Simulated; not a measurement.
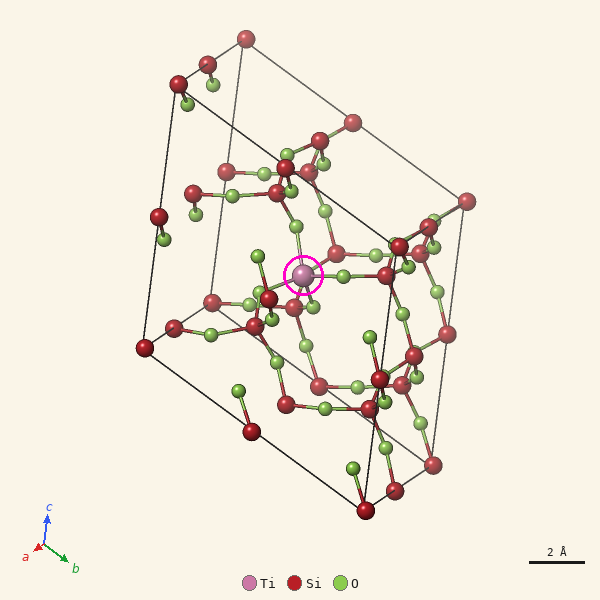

The crystal in a ball-and-stick representation, seen slightly off an axis. Atoms at the boundary of the supercell (the box) are drawn once for each face, edge or corner they touch. The host is SiO₂, in a cell of 48 sites, and the cell carries a charge of -1. A ring marks the defect's site.

Where does the cell differ from the host, and how?

Titanium on a silicon site (a substitutional impurity). It is bonded to four O in a tetrahedral arrangement at about 1.9 Å.

The calculation used DFT PBE, scalar-relativistic, plane waves, PAW, with plane waves to 420 eV, k-point mesh 2×2×2, Gaussian smearing of 0.01 eV, collinear spins.

Does the cell have a net magnetic moment?

Yes, 1.0 μB in the cell.

The atoms were relaxed in the host's cell with DFT PBE, scalar-relativistic, plane waves, PAW.

Cost: the PBE relaxation behind this (48 atoms in its input) took 67 s (wall time) on 4 threads of Arm Neoverse V1, with a peak memory of 3 GiB. The machine was shared, so the time is rough. The program was a development build.
